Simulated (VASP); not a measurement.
# How the atoms of NiI₂ vibrate

NiI₂ (space group R3̄m, No. 166), with a = 4.003 Å and c = 22.360 Å. The arrows show how the atoms move in three of the vibrations at the zone centre; half a period later all arrows turn round. Modes computed with PBE+U in VASP (10 × 10 × 10 k-points), at the computed lattice constants.

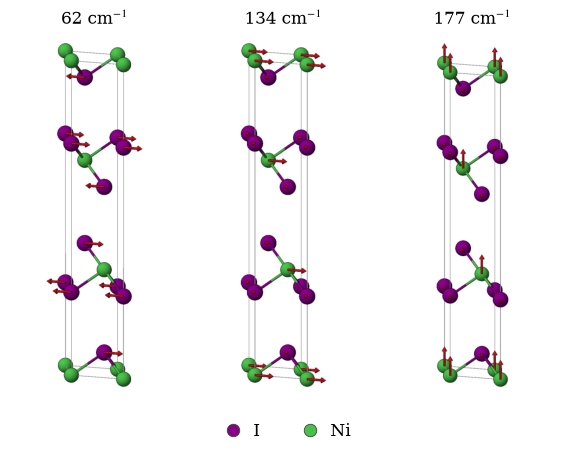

- The mode at 62 cm⁻¹ is twofold, so the motion can also point elsewhere; in it only I atoms move.
- The mode at 134 cm⁻¹ is twofold, so the motion can also point elsewhere; in it Ni has 81 % of the kinetic energy.
- The mode at 177 cm⁻¹: Ni has 81 % of the kinetic energy.

The run is spin-polarised. Its layers are held together partly by dispersion forces, which PBE+U leaves out, so spacings and soft modes between them are uncertain.

Measured cost: 13 min on 8 MPI ranks of Intel Xeon Platinum 8259CL at 2.50GHz (Skylake/Cascade Lake), shared host (VASP, finite displacements, PBE+U, spin-polarised, NiI2, 3 atoms, k-mesh 10×10×10, cutoff 450 eV).
